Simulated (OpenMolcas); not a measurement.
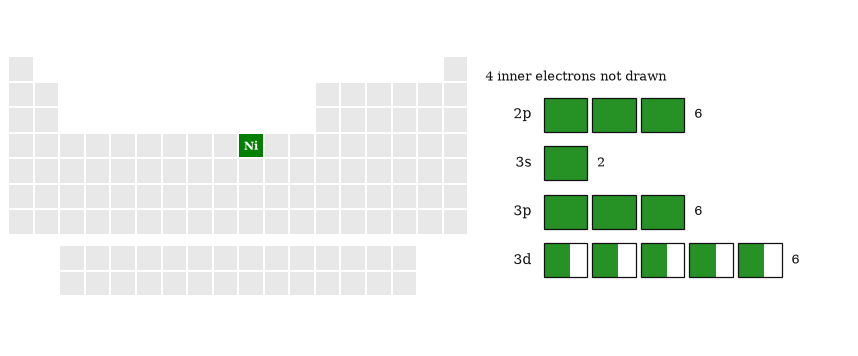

Figure 1. Left, the place of nickel in the periodic table; right, the outer shells of the leading configuration of the lowest level: a box for each of the 2l + 1 orbitals, shaded by the share of the shell that is filled, with the electron count at the right.

Run report: Ni⁴⁺, multiconfigurational calculation (part 1 of 2)

- system: Ni⁴⁺, among 2 point charges of −2 e at 1.81 Å, linear (D∞h), whose field is part of the energies.
- method: state-averaged CASSCF, active space 6 electrons in the shell 3d, basis ANO-RCC-VDZP, DKH2 scalar Hamiltonian, spin-orbit coupling by RASSI with atomic mean-field integrals (OpenMolcas)

### The input
```
&GATEWAY
Coord
1

Ni 0.0 0.0 0.0
Basis=ANO-RCC-VDZP
Group=XYZ
NoMove
AngMom=0.0 0.0 0.0
AMFI
XField
1 Angstrom 0
0.000000 0.000000 1.810000 -2.000000
&SEWARD
&RASSCF
FileOrb=start.orb
Symmetry=1
Spin=5
nActEl=6 0 0
Inactive=3 6
Ras2=5 0
CIRoot=5 5 1
SDav=5
CIMx=300
Iter=120 100
PrWF=0.3
OrbListing=Nothing
MaxOrb=0
>>> COPY $Project.JobIph JOB001
&RASSCF
FileOrb=start.orb
Symmetry=1
Spin=3
nActEl=6 0 0
Inactive=3 6
Ras2=5 0
CIRoot=45 45 1
SDav=45
CIMx=300
Iter=120 100
PrWF=0.3
OrbListing=Nothing
MaxOrb=0
>>> COPY $Project.JobIph JOB002
&RASSCF
FileOrb=start.orb
Symmetry=1
Spin=1
nActEl=6 0 0
Inactive=3 6
Ras2=5 0
CIRoot=50 50 1
SDav=50
CIMx=300
Iter=120 100
PrWF=0.3
OrbListing=Nothing
MaxOrb=0
>>> COPY $Project.JobIph JOB003
&RASSI
NrOfJobIphs=3 5 45 50
1 2 3 4 5
1 2 3 4 5 6 7 8 9 10 11 12 13 14 15 16 17 18 19 20 21 22 23 24 25 26 27
28 29 30 31 32 33 34 35 36 37 38 39 40 41 42 43 44 45
1 2 3 4 5 6 7 8 9 10 11 12 13 14 15 16 17 18 19 20 21 22 23 24 25 26 27
28 29 30 31 32 33 34 35 36 37 38 39 40 41 42 43 44 45 46 47 48 49 50
IphNames
JOB001
JOB002
JOB003
EJob
SpinOrbit
DIPRint=1.0
SOCoupling=1000.0
Subsets=2
Property=9
'ANGMOM' 1 'ANGMOM' 2 'ANGMOM' 3 'MLTPL  1' 1 'MLTPL  1' 2 'MLTPL  1' 3
'AMFI' 1 'AMFI' 2 'AMFI' 3
SOProperty=3
'ANGMOM' 1 'ANGMOM' 2 'ANGMOM' 3
```

The file start.orb holds starting orbitals from an earlier step. A driver script formed the levels outside the program, from RASSI's spin-orbit matrix and the active-space energies, averaged over the components of each term or state.

Launched with:
```bash
OMP_NUM_THREADS=1 MOLCAS_MEM=1689 MOLCAS_PROJECT=a pymolcas a.inp > a.log  # once for each step of the input, in one work folder
```

### Output (extracts)
```
--- SEWARD ---
Basis set label: NI.ANO-RCC...5S4P2D1F.

      Electronic valence basis set:
      ------------------
      Associated Effective Charge  28.000000 au
      Associated Actual Charge     28.000000 au
      Nuclear Model: Point charge

      Shell  nPrim  nBasis  Cartesian Spherical Contaminant
         s      21       5        X
         p      15       4        X
         d      10       2                 X
         f       6       1                 X
                  Relativistic Douglas-Kroll-Hess integrals:
                    - DKH order of Hamiltonian: 2
                    - DKH order of Properties : 0
                  Atomic mean-field integrals
--- RASSCF ---
Wave function specifications:
      -----------------------------

      Number of closed shell electrons          18
      Number of electrons in active shells       6
      Max number of holes in RAS1 space          0
      Max nr of electrons in RAS3 space          0
      Number of inactive orbitals                9
      Number of active orbitals                  5
      Number of secondary orbitals              20
      Spin quantum number                      2.0
      State symmetry                             1
Orbital specifications:
      -----------------------

      Symmetry species                           1   2
                                                ag  au
      Frozen orbitals                            0   0
      Inactive orbitals                          3   6
      Active orbitals                            5   0
      RAS1 orbitals                              0   0
      RAS2 orbitals                              5   0
      RAS3 orbitals                              0   0
      Secondary orbitals                         7  13
      Deleted orbitals                           0   0
      Number of basis functions                 15  19
      Number of CSFs                             5
      Number of root(s) required                 5
      Iter CI   SX   CI       RASSCF       Energy    max ROT     max BLB   max BLB  Level Ln srch  Step   QN
          iter iter root      energy       change     param      element    value   shift minimum  type update
 Nr of preliminary CI iterations:   1
      Total energies have been shifted. Add                -1000.00 au
        1   1    7    0  -518.78677707    0.00E+00  -2.16E-01*   6  13 1  9.29E-01*  0.00   0.00    SX    NO
        2   1    7    0  -519.63784948   -8.51E-01*  4.17E-02    5  11 2  4.12E-01*  0.00   0.00    SX    NO
        3   1    6    0  -519.67440293   -3.66E-02* -3.34E-02    6  12 2 -1.03E-01*  0.00   0.00    SX    NO
        4   1    6    0  -519.68192379   -7.52E-03* -1.84E-02    5  11 2  7.60E-02*  0.00   0.00    SX    NO
        5   1    6    0  -519.68425379   -2.33E-03*  6.81E-03    6  12 2 -4.28E-02*  0.00   0.62    QN   YES
        6   1    5    0  -519.68558787   -1.33E-03* -3.20E-04    6  12 2 -1.30E-03*  0.00   1.04    QN   YES
        7   1    4    0  -519.68559001   -2.14E-06* -4.37E-06    4  10 2  6.09E-05   0.00   1.00    QN   YES
        8   1    3    0  -519.68559002   -1.38E-09   6.27E-07    4  10 2  7.48E-06   0.00   1.14    QN   YES
      Convergence after  8 iterations
        9   1    3    0  -519.68559002   -2.23E-11   6.27E-07    6  10 1  2.42E-07   0.00   1.14    QN   YES
      Natural orbitals and occupation numbers for root  1
      sym 1:   1.000000   1.000000   1.000000   1.000000   2.000000
      Natural orbitals and occupation numbers for root  2
      sym 1:   2.000000   1.000000   1.000000   1.000000   1.000000
      Natural orbitals and occupation numbers for root  3
      sym 1:   1.000000   2.000000   1.000000   1.000000   1.000000
::    RASSCF root number  1 Total energy:  -1519.71159621
::    RASSCF root number  2 Total energy:  -1519.71159621
::    RASSCF root number  3 Total energy:  -1519.67473090
::    RASSCF root number  4 Total energy:  -1519.67473090
::    RASSCF root number  5 Total energy:  -1519.65529586
--- RASSCF ---
Wave function specifications:
      -----------------------------

      Number of closed shell electrons          18
      Number of electrons in active shells       6
      Max number of holes in RAS1 space          0
      Max nr of electrons in RAS3 space          0
      Number of inactive orbitals                9
      Number of active orbitals                  5
      Number of secondary orbitals              20
      Spin quantum number                      1.0
      State symmetry                             1
Orbital specifications:
      -----------------------

      Symmetry species                           1   2
                                                ag  au
      Frozen orbitals                            0   0
      Inactive orbitals                          3   6
      Active orbitals                            5   0
      RAS1 orbitals                              0   0
      RAS2 orbitals                              5   0
      RAS3 orbitals                              0   0
      Secondary orbitals                         7  13
      Deleted orbitals                           0   0
      Number of basis functions                 15  19
      Number of CSFs                            45
      Number of root(s) required                45
      Iter CI   SX   CI       RASSCF       Energy    max ROT     max BLB   max BLB  Level Ln srch  Step   QN
          iter iter root      energy       change     param      element    value   shift minimum  type update
 Nr of preliminary CI iterations:   1
      Total energies have been shifted. Add                -1000.00 au
        1   1    5    0  -519.48233055    0.00E+00   8.95E-03    6  13 1 -2.41E-02*  0.00   0.00    SX    NO
        2   1    6    0  -519.48296789   -6.37E-04* -3.70E-03    6  12 2 -1.91E-02*  0.00   0.00    SX    NO
        3   1    6    0  -519.48308798   -1.20E-04* -2.42E-03    6  12 2  9.19E-03*  0.00   0.00    SX    NO
        4   1    6    0  -519.48312931   -4.13E-05* -1.43E-03    6  12 2 -5.82E-03*  0.00   0.00    SX    NO
        5   1    5    0  -519.48314435   -1.50E-05*  5.39E-04    6  12 2  3.47E-03*  0.00   0.62    QN   YES
        6   1    3    0  -519.48315288   -8.53E-06*  1.17E-06    6  12 2  4.85E-06   0.00   1.00    QN   YES
        7   1    2    0  -519.48315288   -3.21E-11  -4.00E-08    5  10 2 -2.31E-07   0.00   1.01    QN   YES
      Convergence after  7 iterations
        8   1    2    0  -519.48315288    2.96E-12  -4.00E-08    5  10 2 -3.21E-08   0.00   1.01    QN   YES
      Natural orbitals and occupation numbers for root  1
      sym 1:   1.455176   1.281763   0.526122   1.281763   1.455176
      Natural orbitals and occupation numbers for root  2
      sym 1:   1.455176   1.281763   0.526122   1.281763   1.455176
      Natural orbitals and occupation numbers for root  3
      sym 1:   1.409918   1.225922   0.728319   1.225922   1.409918
::    RASSCF root number  1 Total energy:  -1519.57072566
::    RASSCF root number  2 Total energy:  -1519.57072566
::    RASSCF root number  3 Total energy:  -1519.56925576
::    RASSCF root number  4 Total energy:  -1519.56829336
::    RASSCF root number  5 Total energy:  -1519.56829336
::    RASSCF root number  6 Total energy:  -1519.56764384
::    RASSCF root number  7 Total energy:  -1519.56764384
::    RASSCF root number  8 Total energy:  -1519.56320947
::    RASSCF root number  9 Total energy:  -1519.56320947
::    RASSCF root number 10 Total energy:  -1519.55187930
::    RASSCF root number 11 Total energy:  -1519.54903448
::    RASSCF root number 12 Total energy:  -1519.54903448
::    RASSCF root number 13 Total energy:  -1519.54472173
::    RASSCF root number 14 Total energy:  -1519.54472173
::    RASSCF root number 15 Total energy:  -1519.54125845
::    RASSCF root number 16 Total energy:  -1519.54125845
::    RASSCF root number 17 Total energy:  -1519.53696260
::    RASSCF root number 18 Total energy:  -1519.53696260
::    RASSCF root number 19 Total energy:  -1519.52907909
::    RASSCF root number 20 Total energy:  -1519.52907909
::    RASSCF root number 21 Total energy:  -1519.52669200
::    RASSCF root number 22 Total energy:  -1519.52449430
::    RASSCF root number 23 Total energy:  -1519.52133095
::    RASSCF root number 24 Total energy:  -1519.52133095
::    RASSCF root number 25 Total energy:  -1519.51873175
::    RASSCF root number 26 Total energy:  -1519.51873175
::    RASSCF root number 27 Total energy:  -1519.51216731
::    RASSCF root number 28 Total energy:  -1519.51216731
::    RASSCF root number 29 Total energy:  -1519.50484674
::    RASSCF root number 30 Total energy:  -1519.50484674
--- RASSCF ---
Wave function specifications:
      -----------------------------

      Number of closed shell electrons          18
      Number of electrons in active shells       6
      Max number of holes in RAS1 space          0
      Max nr of electrons in RAS3 space          0
      Number of inactive orbitals                9
      Number of active orbitals                  5
      Number of secondary orbitals              20
      Spin quantum number                      0.0
      State symmetry                             1
Orbital specifications:
      -----------------------

      Symmetry species                           1   2
                                                ag  au
      Frozen orbitals                            0   0
      Inactive orbitals                          3   6
      Active orbitals                            5   0
      RAS1 orbitals                              0   0
      RAS2 orbitals                              5   0
      RAS3 orbitals                              0   0
      Secondary orbitals                         7  13
      Deleted orbitals                           0   0
      Number of basis functions                 15  19
      Number of CSFs                            50
      Number of root(s) required                50
      Iter CI   SX   CI       RASSCF       Energy    max ROT     max BLB   max BLB  Level Ln srch  Step   QN
          iter iter root      energy       change     param      element    value   shift minimum  type update
 Nr of preliminary CI iterations:   1
      Total energies have been shifted. Add                -1000.00 au
        1   1    5    0  -519.38234582    0.00E+00   4.46E-03    6  13 1 -1.21E-02*  0.00   0.00    SX    NO
        2   1    6    0  -519.38250531   -1.59E-04* -1.89E-03    6  12 2 -9.61E-03*  0.00   0.00    SX    NO
        3   1    5    0  -519.38253535   -3.00E-05* -1.24E-03    6  12 2  4.61E-03*  0.00   0.00    SX    NO
        4   1    5    0  -519.38254578   -1.04E-05* -7.35E-04    6  12 2 -2.94E-03*  0.00   0.00    SX    NO
        5   1    5    0  -519.38254959   -3.80E-06* -2.77E-04    6  12 2  1.75E-03*  0.00   0.62    QN   YES
        6   1    3    0  -519.38255176   -2.18E-06* -3.87E-07    6  13 1 -1.46E-06   0.00   1.00    QN   YES
        7   1    2    0  -519.38255176   -4.09E-12   2.57E-08    4  11 2 -1.71E-07   0.00   1.02    QN   YES
      Convergence after  7 iterations
        8   1    2    0  -519.38255176    9.09E-13   2.57E-08    6  12 2 -1.83E-08   0.00   1.02    QN   YES
      Natural orbitals and occupation numbers for root  1
      sym 1:   1.536736   0.997374   0.931779   0.997374   1.536736
      Natural orbitals and occupation numbers for root  2
      sym 1:   1.594750   0.903130   0.909544   1.070331   1.522245
      Natural orbitals and occupation numbers for root  3
      sym 1:   1.594750   1.070331   0.909544   0.903130   1.522245
::    RASSCF root number  1 Total energy:  -1519.51049624
::    RASSCF root number  2 Total energy:  -1519.50911957
::    RASSCF root number  3 Total energy:  -1519.50911957
::    RASSCF root number  4 Total energy:  -1519.50550595
::    RASSCF root number  5 Total energy:  -1519.50550595
::    RASSCF root number  6 Total energy:  -1519.49972754
::    RASSCF root number  7 Total energy:  -1519.49972754
::    RASSCF root number  8 Total energy:  -1519.49402997
::    RASSCF root number  9 Total energy:  -1519.49402997
::    RASSCF root number 10 Total energy:  -1519.48971008
::    RASSCF root number 11 Total energy:  -1519.48971008
::    RASSCF root number 12 Total energy:  -1519.47811142
::    RASSCF root number 13 Total energy:  -1519.47811142
::    RASSCF root number 14 Total energy:  -1519.47730728
::    RASSCF root number 15 Total energy:  -1519.47730728
::    RASSCF root number 16 Total energy:  -1519.47699788
::    RASSCF root number 17 Total energy:  -1519.47699788
::    RASSCF root number 18 Total energy:  -1519.47683110
::    RASSCF root number 19 Total energy:  -1519.47647116
::    RASSCF root number 20 Total energy:  -1519.47647116
::    RASSCF root number 21 Total energy:  -1519.46224134
::    RASSCF root number 22 Total energy:  -1519.45824714
::    RASSCF root number 23 Total energy:  -1519.45824714
::    RASSCF root number 24 Total energy:  -1519.43641039
::    RASSCF root number 25 Total energy:  -1519.43641039
::    RASSCF root number 26 Total energy:  -1519.42469394
::    RASSCF root number 27 Total energy:  -1519.42469394
::    RASSCF root number 28 Total energy:  -1519.41415695
::    RASSCF root number 29 Total energy:  -1519.41085336
::    RASSCF root number 30 Total energy:  -1519.39848830
```

(Continued in part 2.) Outcome of the run: converged.

Time and hardware: the OpenMolcas run behind this took 19 s of wall time on one thread (processor not recorded).
